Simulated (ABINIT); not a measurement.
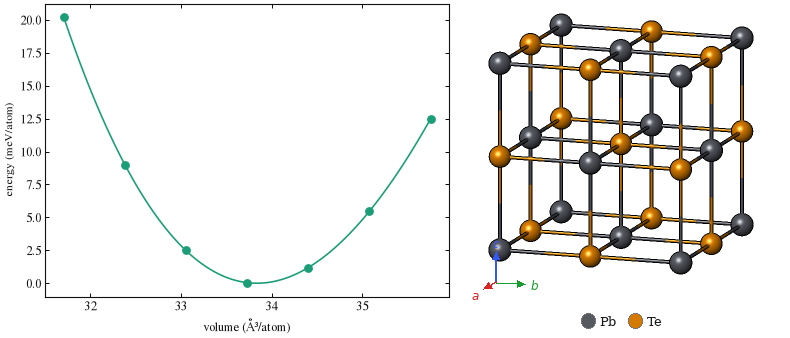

Plotted: energy against volume for TePb, space group Fm-3m (No. 225). The conventional cell is drawn beside the plot.

Starting cell:
```yaml
crystal:
  lattice:
    - [0.00000, 3.23100, 3.23100]
    - [3.23100, 0.00000, 3.23100]
    - [3.23100, 3.23100, 0.00000]
  atoms:
    - { symbol: Pb, position: [0.00000, 0.00000, 0.00000] }
    - { symbol: Te, position: [0.50000, 0.50000, 0.50000] }
```

Computed with ABINIT 10.8.3: plane-wave DFT, no spin polarisation; energies at scaled volumes of the given cell, shape and fractions fixed, counted from the fit's minimum, third-order Birch-Murnaghan fit. Level: PBE with D3(BJ).

- k mesh: 7×7×7
- occupations: Fermi–Dirac
- smearing width: 0.05 eV
- potentials: JTH PAW PBE v2.0
- wave cutoff: 462.6 eV
- program settings: ecut fine grid 925.187 eV

> What equilibrium volume and bulk modulus follow from the curve?

A third-order Birch–Murnaghan fit gives V0 = 33.84 Å³/atom, B0 = 41.7 GPa and B′ = 5.7.

Caveats: pressures at fixed basis lie under the slope of the energies; spin-orbit coupling left out, heavy elements; the cutoff is too low for a sound stress, which is left out.

Run time: the PBE+D3(BJ) equation of state behind this (2 atoms in its input) needed 89 s on one thread of Arm Neoverse V2. The command was `abinit run.abi > log 2>&1`. The host was shared, so the time is rough.
